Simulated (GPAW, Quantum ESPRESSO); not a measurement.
# Near-edge structure at the Cu L₃ edge of Cu2O (Cuprite, Pn-3m), part 3 of 3

Aim: the near-edge shape at the Cu L₃ edge of Cu2O (Cuprite, Pn-3m), and what the core hole does to it.

GPAW 26.7.0; X-ray absorption from dipole matrix elements to empty bands, plane-wave PAW PBE.

So far. Step 5 (Spectrum with FCH, Cu atom 1): Main maxima below 30 eV (height): 0.9 eV (1.85), 3.6 eV (0.83), 4.9 eV (1.03), 6.7 eV (0.88), 13.0 eV (1.42) and 22.4 eV (2.14). At an L edge the dipole rule selects empty d and s states; the absorber's d shell is nominally full, so the onset shows only d character mixed into the empty bands.

The database entry behind the starting cell differs from later determinations by our own check (0.1 to 0.3 % short, probably kX units), so it need not match the best structure at ambient conditions.

### Step 6. Excitation energy, Cu atom 1

Level of this step: plane-wave PAW DFT, PBE, self-consistent field (GPAW).

With the excited electron kept in the cell the system stays neutral, and the energy difference is an excitation energy by itself. In a small cell that electron takes up a good share of the lowest empty band, or all of one, which shifts the value from the true onset.

Changed against the first core-hole run: core hole to XCH, with the smearing that suits a partly filled band.

scf.py reads:

```python
import numpy as np
from ase import Atoms
from ase.parallel import parprint, paropen
from gpaw import GPAW, PW, FermiDirac, Mixer, MixerDif, setup_paths
from gpaw.test import gen
setup_paths.insert(0, '.')
gen('Cu', name='fch2p', xcname='PBE', corehole=(2, 1, 1), write_xml=True)
from gpaw.mpi import world
world.barrier()

atoms = Atoms('Cu16O8',
    cell=[[4.26, 4.26, 4.26],
     [-4.26, 4.26, -4.26],
     [-4.26, 4.26, 4.26]],
    scaled_positions=[[0.5, 0.75, 0],
     [0, 0.25, 0],
     [0.5, 0.25, 0.5],
     [0, 0.75, 0.5],
     [0.75, 0.25, 0.75],
     [0.25, 0.75, 0.75],
     [0.75, 0.75, 0.25],
     [0.25, 0.25, 0.25],
     [0.5, 0, 0.25],
     [0, 0.5, 0.25],
     [0.5, 0.5, 0.75],
     [0, 0, 0.75],
     [0.25, 0, 0],
     [0.75, 0.5, 0],
     [0.25, 0.5, 0.5],
     [0.75, 0, 0.5],
     [0.5, 0, 0],
     [0, 0.5, 0],
     [0.5, 0.5, 0.5],
     [0, 0, 0.5],
     [0, 0, 0],
     [0.5, 0.5, 0],
     [0, 0.5, 0.5],
     [0.5, 0, 0.5]],
    magmoms=[1.0, 1.0, 1.0, 1.0, 1.0, 1.0, 1.0, 1.0, 1.0, 1.0, 1.0, 1.0, 1.0, 1.0, 1.0, 1.0, 0.0, 0.0, 0.0, 0.0, 0.0, 0.0, 0.0, 0.0],
    pbc=True)
atoms.calc = calc = GPAW(legacy_gpaw=True, mode=PW(500, force_complex_dtype=True), xc='PBE', setups={0: 'fch2p'},
    kpts={'size': (3, 3, 3), 'gamma': True}, occupations=FermiDirac(0.04),
    charge=-1, mixer=MixerDif(0.05, 8, 50), maxiter=150,
    convergence={'density': 0.0001, 'eigenstates': 1e-6}, txt='scf.txt')
energy = atoms.get_potential_energy() + calc.get_reference_energy()
ef = calc.get_fermi_level()
out = dict(energy=energy, fermi=ef, forces=atoms.get_forces().tolist(), magmoms=atoms.get_magnetic_moments().tolist())
parprint(f'all-electron energy {energy:.4f} eV, Fermi level {ef:.4f} eV')
ev = np.array([[calc.get_eigenvalues(k, s) for k in range(len(calc.get_ibz_k_points()))] for s in range(calc.get_number_of_spins())])
out['homo'], out['lumo'], out['counts'] = ev[ev < ef].max(), ev[ev > ef].min(), sorted(set((ev < ef).sum((0, 2)).tolist()))
out['filled'] = (ev[:, 0] < ef).sum(1).tolist()
import json
with paropen('out.json', 'w') as f:
    json.dump(out, f)
```

Command:

```sh
> OMP_NUM_THREADS=1 mpirun -n 4 gpaw python scf.py
```

Numbers of over 12 decimals in the logs are rounded to 6 here.

Log:

```text
Input parameters:
  charge: -1
  convergence: {density: 0.0001,
                eigenstates: 1e-06}
  kpts: {gamma: True,
         size: (3, 3, 3)}
  maxiter: 150
  mixer: {backend: pulay,
          beta: 0.05,
          method: difference,
          nmaxold: 8,
          weight: 50}
  mode: {ecut: 500.0,
         force_complex_dtype: True,
         name: pw}
  occupations: {fixmagmom: False,
[...]
*s    :     0.502934
4p(0) :    -0.281503     1.009835
*p    :     0.718497
3d(10):    -0.751265     0.186745
*d    :     0.248735
--------------------------------

Diagonalizing with gridspacing h=0.050

state   all-electron     PAW
-------------------------------
4s:      -0.497066    -0.497204
4p:      -0.281503    -0.281597
3d:      -0.751265    -0.751689
*f:                   -0.019973
-------------------------------
all-electron energy -735838.8720 eV, Fermi level 6.4497 eV
[key lines of the parts left out:]
Converged after 17 iterations.
Dipole moment: (-0.140095, 0.140095, -0.140095) |e|*Ang
Free energy:   -114.320145
Fermi level: 6.44967
```

The total-energy difference is 936.69 eV. With the free-atom term of -6.53 eV for this edge, the photon energy is 930.16 eV.

### Step 7. With and without the hole

Both curves are counted from their own zero, so only the shift of weight within the empty states shows.

| E (eV) | no hole | FCH |
| --- | --- | --- |
| -2.0 | 0.00 | 0.00 |
| -1.0 | 0.00 | 0.00 |
| 0.0 | 0.31 | 0.47 |
| 1.0 | 1.94 | 1.82 |
| 2.0 | 2.97 | 1.08 |
| 3.0 | 1.82 | 0.76 |
| 4.0 | 1.29 | 0.78 |
| 5.0 | 1.17 | 1.02 |
| 6.0 | 0.57 | 0.69 |
| 7.0 | 1.20 | 0.82 |
| 8.0 | 0.54 | 0.65 |
| 9.0 | 0.48 | 0.70 |
| 10.0 | 0.49 | 0.63 |
| 11.0 | 0.63 | 0.68 |
| 12.0 | 0.87 | 1.13 |
| 13.0 | 0.89 | 1.42 |
| 14.0 | 0.80 | 1.26 |
| 15.0 | 0.72 | 0.98 |
| 16.0 | 0.64 | 0.90 |
| 17.0 | 0.62 | 1.02 |
| 18.0 | 0.74 | 1.18 |
| 19.0 | 0.86 | 1.33 |
| 20.0 | 0.94 | 1.57 |
| 21.0 | 1.07 | 1.90 |
| 22.0 | 1.31 | 2.12 |
| 23.0 | 1.44 | 2.09 |
| 24.0 | 1.36 | 1.89 |
| 25.0 | 1.20 | 1.64 |
| 26.0 | 1.10 | 1.48 |
| 27.0 | 1.03 | 1.44 |
| 28.0 | 0.94 | 1.42 |
| 29.0 | 0.87 | 1.34 |
| 30.0 | 0.85 | 1.24 |
| 31.0 | 0.87 | 1.22 |
| 32.0 | 0.87 | 1.27 |

With each curve scaled to its own mean, the area from −2 to 6 eV with the hole is 6.3 against 9.8, and the centre of weight from −1 to 20 eV moves by +2.3 eV (first and strongest maxima below 20 eV: 1.7 eV (3.22), 6.9 eV (1.21) and 12.5 eV (0.90) without the hole, 0.9 eV (1.85), 4.9 eV (1.03) and 13.0 eV (1.42) with it): the weight at the onset falls.

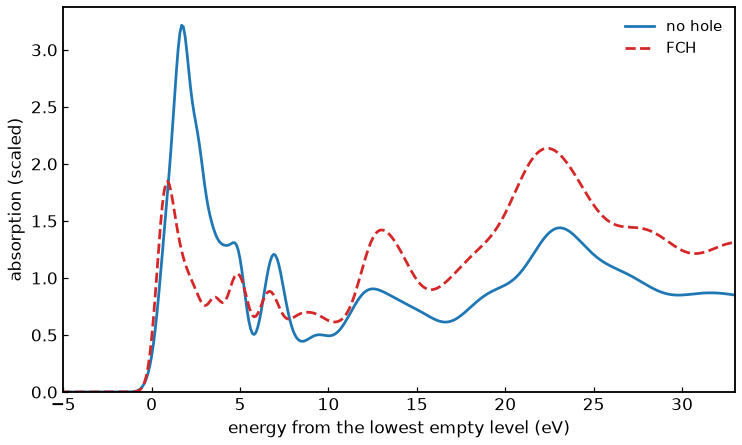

The Cu L₃ edge with and without the core hole, each from its own zero; the highest intensity below 24 eV lies at 22.4 eV with the hole.

### Step 8. Runs not followed above

These runs aren't followed: redraws of a spectrum that repeat one shown, runs with a planted fault or a state judged unsound, or a program's part that gave no sound spectrum.

| program | step | status | elapsed |
| --- | --- | --- | --- |
| Quantum ESPRESSO | ground state | converged | 91 s |
| Quantum ESPRESSO | no core hole | converged | 3.4 min |
| Quantum ESPRESSO | no core hole, redrawn | converged | 8.8 s |
| Quantum ESPRESSO | supercell ground state | converged | 5.3 min |
| Quantum ESPRESSO | core-hole potential | converged | 0.8 s |
| Quantum ESPRESSO | supercell with FCH | converged | 11 min |
| Quantum ESPRESSO | spectrum with FCH | converged | 21 min |
| Quantum ESPRESSO | spectrum with FCH, redrawn | converged | 4.9 s |
| Quantum ESPRESSO | supercell with XCH | converged | 8.1 min |
| Quantum ESPRESSO | edge energy | converged | 0 s |

### Step 9. Results

- absorber and edge: Cu L₃, atom 1 of the ground-state input (counted from 1)
- surroundings: 2 O at 1.84 Å (linear, site symmetry -3m)
- highest intensity below 24 eV: 22.4 eV above the zero, height 2.14
- photon energy of the zero, with the added terms: 929.7 eV (raw 936.3 eV; uncertain by a few eV)

The Cu L₃ edge of atom 1, with 2 O at 1.84 Å (linear, site symmetry -3m), has its highest intensity of the first 24 eV at 22.4 eV above the zero, near 952 eV in photon energy (uncertain by a few eV), 2.1 times the mean level of the first 20 eV (Gaussian full width 0.9 eV up to 4 eV, rising linearly to 3.5 eV at 25 eV). With each curve scaled to its own mean, the area from −2 to 6 eV with the hole is 6.3 against 9.8, and the centre of weight from −1 to 20 eV moves by +2.3 eV (first and strongest maxima below 20 eV: 1.7 eV (3.22), 6.9 eV (1.21) and 12.5 eV (0.90) without the hole, 0.9 eV (1.85), 4.9 eV (1.03) and 13.0 eV (1.42) with it): the weight at the onset falls. The neutral-cell energy lies +0.4 eV from the charged-cell zero, a gap made of the charged-cell error and of where the added electron settles. The same cell was also set up in Quantum ESPRESSO; that part failed, was judged unsound or used a data set known to give false states; its runs are listed without their results. The hole lies in one spin channel, while the script sums the empty states of both and takes the lower zero; where the two channels are split, this blurs and shifts the curve. Only the L₃ part is meant: spin–orbit coupling of the core level isn't computed and the L₂ copy isn't added. The starting moments shrank to 0.00 μB or less, so this is hardly a magnetic state. The mesh is coarse (0.35 Å⁻¹ between points), so small maxima may be mesh ripples. Lifetime broadening is put in by hand, and intensities beyond about 20 eV depend on it and on the partial waves. The structure is a published determination, not relaxed.

[Banner, clock and machine lines of the logs are left out without a mark of their own.]

[Logs are printed without paths, hosts, clocks, repeated set-up lines and the standing remarks that a program may print on its own settings, such as how far it seeks lower states.]

[Hosts, paths, dates, database ids (printed as entryN), source tags and the programs' standing remarks are cut or masked in the printed files.]

[Lists of maxima count a maximum above −3 eV only where it reaches 4 % of the highest in the window and stands out from its surroundings by 2 % of it (1.5 % where it reaches 55 %); shoulders and weaker maxima are passed over, and of the rest the first, up to two pre-edge ones and the few strongest are named.]

[This study's Quantum ESPRESSO runs used version 7.5.]
